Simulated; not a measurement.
**Single-point calculation of Ti3O**

System: Ti3O (slab, 4 atoms in the cell).
Method: DFT, PBE, plane waves, PAW, PAW set soft_1, no spin polarisation.

The structure derives from an entry of the Crystallography Open Database. Figures and captions count atoms from 1; the log counts them from 0 in places.

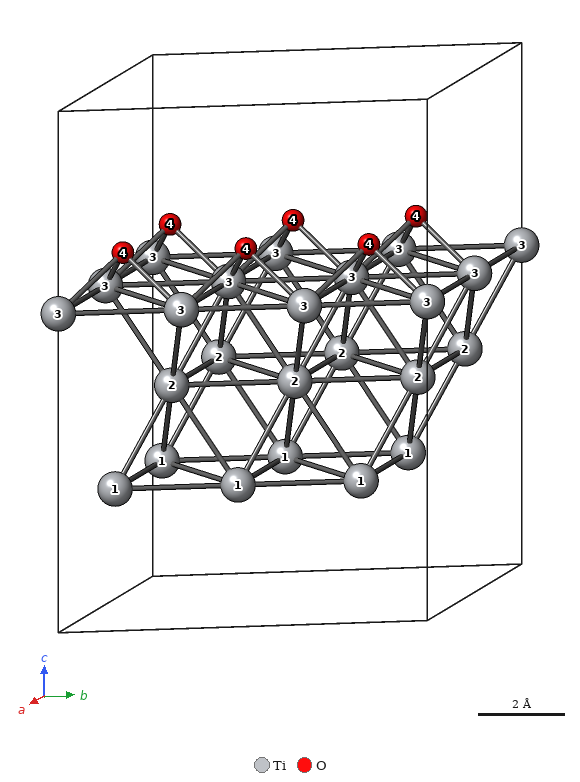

Fig. 1: The structure as given in the input (ball-and-stick view of the 2 × 3 repeat of the cell, with the vacuum cut short, seen slightly off an axis; atoms are numbered from 1 in the order of the input).

Key numbers:

| quantity | value |
| --- | --- |
| outcome | converged |
| electrons treated | 42 |
| free energy | −8066.5438 eV |
| Fermi energy | 1.713 eV |
| gap on the k-point mesh | none (metallic) |
| largest force (length of the vector) | 2.962 eV/Å |
| hardware | 1 thread of Arm Neoverse V1, 24 GiB of memory available, shared host |
| wall time | 62 s |
| peak memory | 0.53 GiB |

Settings chosen away from the usual ones: kpoints.mp_grid.grid set to [14, 14, 1] (from [9, 9, 1]); basis.ecutwfc removed.

Input:
```yaml
crystal:
  lattice:
    - [2.9075446931, 0.0, 0.0]
    - [-1.4537723466, 2.5180075669, 0.0]
    - [0.0, 0.0, 19.9935258482]
  atoms:
    - { symbol: Ti, position: [0.6666666667, 0.3333333333, 0.2000647625] }
    - { symbol: Ti, position: [0.3333333333, 0.6666666667, 0.3124429306] }
    - { symbol: Ti, position: [0.0, 0.0, 0.4248138079] }
    - { symbol: O, position: [0.5, 0.3333333333, 0.4801004354] }
kpoints:
  mp_grid: { grid: [14, 14, 1] }
hamiltonian:
  xc: pbe
  pseudopotentials: { kind: paw, paw: { folder: soft_1 } }
scf:
  occupations: { method: gaussian, width: 0.1 }
output:
  forces: true
  eigenvalues: true
efield:
  axis: 3
  dipole_correction: true
  ramp_width: 0.04
```

Command:
```bash
dft run input.yaml --threads 1 --pin off --max-ram 3072MiB --backend cpu --events-out ev --progress --plain --runs-dir out
```

The program's output:
```
Engine: dft, aarch64-unknown-linux-gnu
Pseudopotentials: kind: paw
Pseudopotential: Ti, paw, valence charge 12, recommended cutoff 420 eV (normal), [file]
Pseudopotential: O, paw, valence charge 6, recommended cutoff 420 eV (normal), [file]
Functional definition: PBE
  parameter kappa = 0.804
  parameter beta = 0.06672455060314922
  exchange = pbe_x(kappa = kappa, mu = beta*pi^2/3)
  correlation = pbe_c(beta = beta)
Crystal: 4 atoms, lattice volume = 146.377 Å³
Basis set: ecut = 420 eV, 2839 PW (Γ), exchange–correlation on 40×40×270 points (8 copies of the dense FFT grid, shifted against one another)
Bands: 26, of which v1, the nominal top of the filled ones, is band 21 counted from 1 (20 counted from 0)
Symmetry: 1 space group operations
Space group: P1 (ITA 1), of the structure as read, at distance tolerance 5.3e-5 Å
k-points: 100 of 196 (time reversal used)
Non-local potential: Ti, projectors of the file, l = 0: 3, l = 1: 2, l = 2: 3, l = 3: 1
Non-local potential: O, projectors of the file, l = 0: 2, l = 1: 2, l = 2: 1
PAW form: soft (Blöchl's): semilocal exchange-correlation on the pseudo side does not see the compensation charge
PAW one-centre angular grid: Ti, 590 points (default); XC on 64 Gauss nodes
PAW one-centre angular grid: O, 110 points (default); XC on 64 Gauss nodes
Initial density: superposition of atomic densities (neutral atoms: chi_scale 0, normalization atom)
Initial wavefunctions: pseudopotential atomic-orbital guess
Functional: x = pbe(κ = 0.804, μ = 0.2195149727645171), c = pbe(β = 0.06672455060314922)
SCF iter   1: F=—  HF=-8070.423897 eV  |F-HF|=—  |Δ(HF+E_count)|=         —  Δρ=8.58e-2  dr2=4.96e1  ethr=3.10e-3  p=-0.000 e·Å  D=-2.66e-6 V/Å  ΔV_dip=0.00 eV  dr2_dipole=1.43e1  V_vac-E_F(+/−)=8.47/8.47 eV  ⟨swp⟩=7.7  Hψ=13443  notcnv=0
efield: sawtooth ramp at fractional position 0.8201 (placed from the atoms, in the widest stretch of the axis that holds none; the zero of the levels goes with the place), width 0.0400; the density the first Hamiltonian is built on has a dipole p = -0.000 e·Å; the dipole correction subtracts the counter field D = -2.66e-6 V/Å, which shifts the + side's vacuum level by +0.00 eV against the − side's; the planar-averaged density in the ramp window peaks in size at 2.1e-6 e/Å³
preconditioner: auto → LDOS  [metal: Δε(μ)=0.010 eV  Ē_g=4.771 eV  σ=0.100 eV  W_gap=0.06  n_scr=14 (ndim 8)  ℏωp=12.3 eV  f_vac=0.538  D(μ)=3.65/eV (n_scr^D=12)  β→1.0]
SCF iter   2: F=—  HF=-8072.289671 eV  |F-HF|=—  |Δ(HF+E_count)|=    1.87e0  Δρ=1.08e-1  dr2=1.60e2  ethr=3.10e-3  p=-0.281 e·Å  D=-3.47e-1 V/Å  ΔV_dip=6.94 eV  dr2_dipole=7.91e1  V_vac-E_F(+/−)=5.98/-0.96 eV  ⟨swp⟩=9.7  Hψ=12587  notcnv=0  defer=79  recentre
SCF iter   3: F=—  HF=-8067.075103 eV  |F-HF|=—  |Δ(HF+E_count)|=    5.21e0  Δρ=3.43e-2  dr2=1.46e1  ethr=3.10e-3  p=-0.049 e·Å  D=-6.01e-2 V/Å  ΔV_dip=1.20 eV  dr2_dipole=5.12e0  V_vac-E_F(+/−)=7.14/5.96 eV  ⟨swp⟩=6.9  Hψ=10369  notcnv=0  defer=19
SCF iter   4: F=—  HF=-8066.622492 eV  |F-HF|=—  |Δ(HF+E_count)|=   4.53e-1  Δρ=7.34e-3  dr2=2.33e-1  ethr=3.10e-3  p=0.056 e·Å  D=6.97e-2 V/Å  ΔV_dip=-1.39 eV  dr2_dipole=1.03e-1  V_vac-E_F(+/−)=6.81/8.17 eV  ⟨swp⟩=3.9  Hψ=5028  notcnv=0  defer=28
SCF iter   5: F=—  HF=-8066.556593 eV  |F-HF|=—  |Δ(HF+E_count)|=   6.59e-2  Δρ=4.49e-3  dr2=2.52e-1  ethr=5.56e-4  p=-0.022 e·Å  D=-2.70e-2 V/Å  ΔV_dip=0.54 eV  dr2_dipole=3.17e-2  V_vac-E_F(+/−)=6.77/6.22 eV  ⟨swp⟩=3.6  Hψ=4240  notcnv=0  defer=28
SCF iter   6: F=—  HF=-8066.564460 eV  |F-HF|=—  |Δ(HF+E_count)|=   7.87e-3  Δρ=6.20e-3  dr2=1.14e-1  ethr=5.56e-4  p=-0.143 e·Å  D=-1.77e-1 V/Å  ΔV_dip=3.53 eV  dr2_dipole=4.37e-2  V_vac-E_F(+/−)=6.49/2.97 eV  ⟨swp⟩=2.4  Hψ=3795  notcnv=0  defer=21
SCF iter   7: F=—  HF=-8066.548917 eV  |F-HF|=—  |Δ(HF+E_count)|=   1.55e-2  Δρ=1.06e-3  dr2=1.75e-2  ethr=2.71e-4  p=-0.126 e·Å  D=-1.56e-1 V/Å  ΔV_dip=3.13 eV  dr2_dipole=1.66e-2  V_vac-E_F(+/−)=6.58/3.47 eV  ⟨swp⟩=2.3  Hψ=3815  notcnv=0  defer=16
SCF iter   8: F=—  HF=-8066.543890 eV  |F-HF|=—  |Δ(HF+E_count)|=   5.03e-3  Δρ=7.76e-4  dr2=3.69e-3  ethr=4.16e-5  p=-0.079 e·Å  D=-9.78e-2 V/Å  ΔV_dip=1.96 eV  dr2_dipole=3.47e-4  V_vac-E_F(+/−)=6.61/4.65 eV  ⟨swp⟩=2.6  Hψ=3359  notcnv=0  defer=14
SCF iter   9: F=—  HF=-8066.543811 eV  |F-HF|=—  |Δ(HF+E_count)|=   7.94e-5  Δρ=1.71e-4  dr2=4.06e-4  ethr=8.78e-6  p=-0.082 e·Å  D=-1.01e-1 V/Å  ΔV_dip=2.03 eV  dr2_dipole=1.44e-4  V_vac-E_F(+/−)=6.61/4.58 eV  ⟨swp⟩=1.9  Hψ=3103  notcnv=0  defer=13
SCF iter  10: F=—  HF=-8066.543802 eV  |F-HF|=—  |Δ(HF+E_count)|=   9.52e-6  Δρ=7.75e-5  dr2=5.06e-5  ethr=9.66e-7  p=-0.084 e·Å  D=-1.03e-1 V/Å  ΔV_dip=2.06 eV  dr2_dipole=2.57e-5  V_vac-E_F(+/−)=6.61/4.54 eV  ⟨swp⟩=1.9  Hψ=3110  notcnv=0  defer=13
SCF iter  11: F=—  HF=-8066.543834 eV  |F-HF|=—  |Δ(HF+E_count)|=   3.23e-5  Δρ=2.51e-5  dr2=2.40e-6  ethr=1.20e-7  p=-0.084 e·Å  D=-1.04e-1 V/Å  ΔV_dip=2.08 eV  dr2_dipole=9.39e-7  V_vac-E_F(+/−)=6.61/4.53 eV  ⟨swp⟩=2.2  Hψ=3436  notcnv=0  defer=13
SCF iter  12: F=-8066.543835 eV  HF=-8066.543835 eV  |F-HF|=1.44e-7  |Δ(HF+E_count)|=   6.86e-7  Δρ=7.17e-6  dr2=8.56e-8  ethr=2.38e-10  p=-0.084 e·Å  D=-1.04e-1 V/Å  ΔV_dip=2.08 eV  dr2_dipole=2.04e-8  V_vac-E_F(+/−)=6.61/4.53 eV  ⟨swp⟩=12.3  Hψ=17255  notcnv=0
SCF 1 converged in 12 iterations: F = -8066.543835 eV  dr2 = 8.56e-8
  greatest PAW one-centre occupation: 0.999 electrons in one spin orbital (limit 2), on the Ti atom at site 0 (counted from 0), in its partial waves of l = 0
```

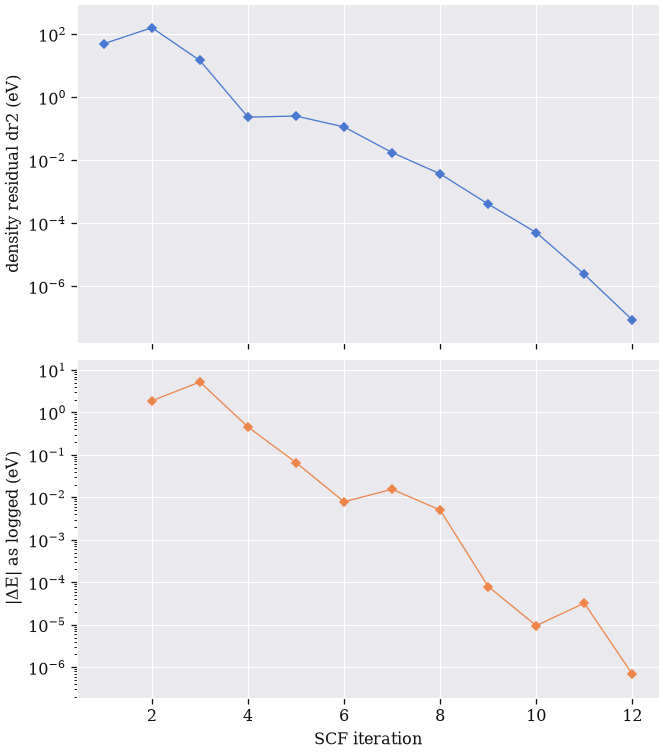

Fig. 2: Convergence of the self-consistent field: density residual dr2 and size of the energy change against the SCF iteration. The residual comes down, with one marked jump up, by a factor of about 3, at step 2.

```
SCF converged after 12 iterations
Free energy (F): -8066.543835 eV
Harris-Foulkes:  -8066.543835 eV  (|F-HF|=1.44e-7)
Internal energy: -8066.513387 eV  (E = F + TS)
E sigma→0 (E₀):  -8066.528611 eV
Entropy (-TS):   -0.030448 eV (-7.612 meV/atom)
Fermi energy:    1.712514 eV
Dipole field:    D = -0.104272 V/Å  (p = -0.084349 e·Å, saw-weighted, corrected)
Work function:   Φ+ = 6.6117 eV   Φ− = 4.5269 eV
Levels:          The Fermi level and band energies are counted from a zero that moves with the ramp; work functions are not
--- Per-component energies (eV) ---
  E_band       = -936.959123
  E_kinetic    = 1014.814181
  E_local      = -32286.679899  (includes V_loc(G=0)·N_el)
  E_nonlocal   = 234.807420
  E_hartree    = 15597.084603
  E_xc         = -420.217769
  E_vxc        = -527.879570  (∫ρ·V_xc dr)
  E_paw        = -3289.667544  (= ΣΔE_a)
  E_vpaw       = -565.865181  (= ΣTr[D̂ρ^β])
  E_aug_tail   = 0.000525  (compensation charges beyond the density's cutoff)
  E_efield     = 0.004398  (sawtooth field / dipole correction)
  E_vefield    = -0.314361  (∫n·V_field dr)
  E_ewald      = 11083.340699
  E_smearing   = -0.030448  (= −TS)
  E_closure    = -0.000000  (closes the sum)
  Σ components = -8066.543835   (vs F -8066.543835, Δ=0.00e0)
--- Forces (eV/Å), atoms counted from 1 ---
  atom   1  Ti    -0.04203095    -0.02083143     0.04117628
  atom   2  Ti     0.07314537    -0.10156365    -1.16600355
  atom   3  Ti    -2.26268321    -1.54746396     1.12120602
  atom   4  O      2.23153412     1.66983681     0.00357037
  max |Σ_I F_I| component: 5.09e-5 eV/Å
--- Band table (eV; the first three rows and the last of 100) ---
  k-point 0: bands = ["-55.1491", "-55.1076", "-54.6394", "-31.6836", "-31.4651", "-31.2380", "-31.1220", "-31.0944", "-31.0807", "-30.7997", "-30.6350", "-30.6309", "-16.6781", "-3.9501", "-3.2897", "-2.4293", "-1.7587", "-1.5651", "0.7665", "1.7304", "2.4384", "2.4749", "2.5033", "2.6419", "2.6837", "2.9707"]
  k-point 1: bands = ["-55.1443", "-55.1034", "-54.6357", "-31.6794", "-31.4634", "-31.2524", "-31.1431", "-31.1183", "-31.0905", "-30.7964", "-30.6552", "-30.6401", "-16.6497", "-3.8367", "-3.1953", "-2.4721", "-1.7326", "-1.5298", "0.7999", "1.7242", "2.2517", "2.3926", "2.5594", "2.6264", "2.7421", "2.9625"]
  k-point 2: bands = ["-55.1309", "-55.0917", "-54.6254", "-31.6740", "-31.4592", "-31.2990", "-31.1929", "-31.1866", "-31.1088", "-30.7915", "-30.7207", "-30.6554", "-16.5715", "-3.5245", "-3.0057", "-2.4917", "-1.8954", "-1.1743", "0.8459", "1.6247", "1.9110", "2.1442", "2.5264", "2.8293", "2.9168", "3.0664"]
  k-point 99: bands = ["-55.0585", "-55.0223", "-54.5648", "-31.7809", "-31.6125", "-31.5379", "-31.3966", "-31.2792", "-31.2163", "-31.0397", "-30.8132", "-30.7422", "-16.1978", "-3.9443", "-3.0183", "-2.4401", "-0.6309", "-0.4031", "0.2113", "0.9695", "1.9517", "2.2594", "2.8324", "3.1022", "4.0927", "4.3139"]
```

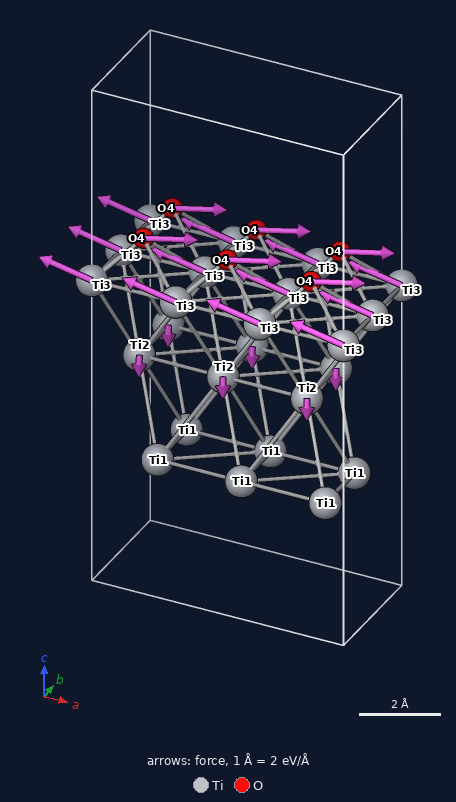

Fig. 3: Forces on the atoms as pink arrows (ball-and-stick view of the 3 × 2 repeat of the cell, with the vacuum cut short, seen slightly off an axis; atoms are numbered from 1 in the order of the input); the smallest are left out. The largest act on Ti3 (2.96 eV/Å); O4 (2.79 eV/Å); Ti2 (1.17 eV/Å). The geometry is not a stationary point of this energy.

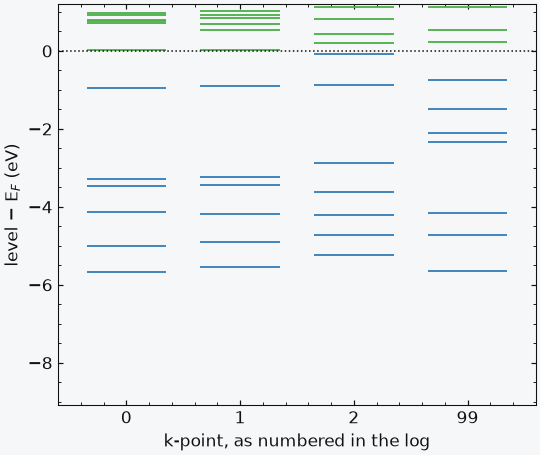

Fig. 4: Kohn–Sham levels near the Fermi level (dotted) at the few k-points that the log prints; levels within 0.02 eV of each other stand side by side. The system is metallic on the full mesh.
